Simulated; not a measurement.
# Real and imaginary parts of ε for BaZrO₃

BaZrO₃ (space group Pm3̄m, No. 221); a = 4.191 Å. The run used LDA, for independent particles, on a mesh of 6 × 6 × 6 k-points, with Gaussian lines of 0.17 eV full width.

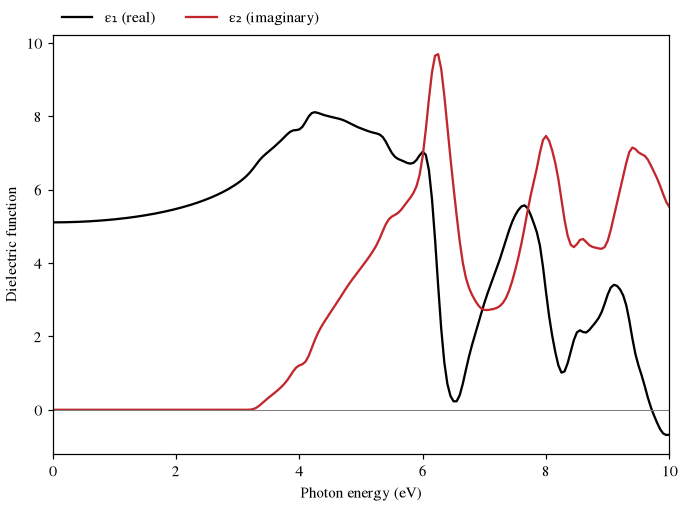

The curve of ε₁ starts from ε∞ = 5.11, which gives a refractive index of 2.26 for light well below the gap. ε₂ is largest at 6.2 eV, where it reaches 9.69, with further clear peaks at 8.0 and 9.4 eV. ε₁ turns negative at 9.7 eV. The smallest vertical gap on the mesh is 3.32 eV.

Weak waves in the curves can still stem from the k-mesh. Excitons are missing, so measured absorption is stronger near its onset. Local fields are left out too. The gap of LDA is as a rule too small: direct transitions that show just above it here may need more energy in the real crystal.

Unless a measurement is named, the values are calculated.

Measured cost: 6.1 s on 4 threads of AMD EPYC 9R45 (Zen 5), shared host (SCF and optical response, LDA, BaZrO3, 5 atoms, k-mesh 5×5×5, cutoff 420 eV, dense mesh 6×6×6).
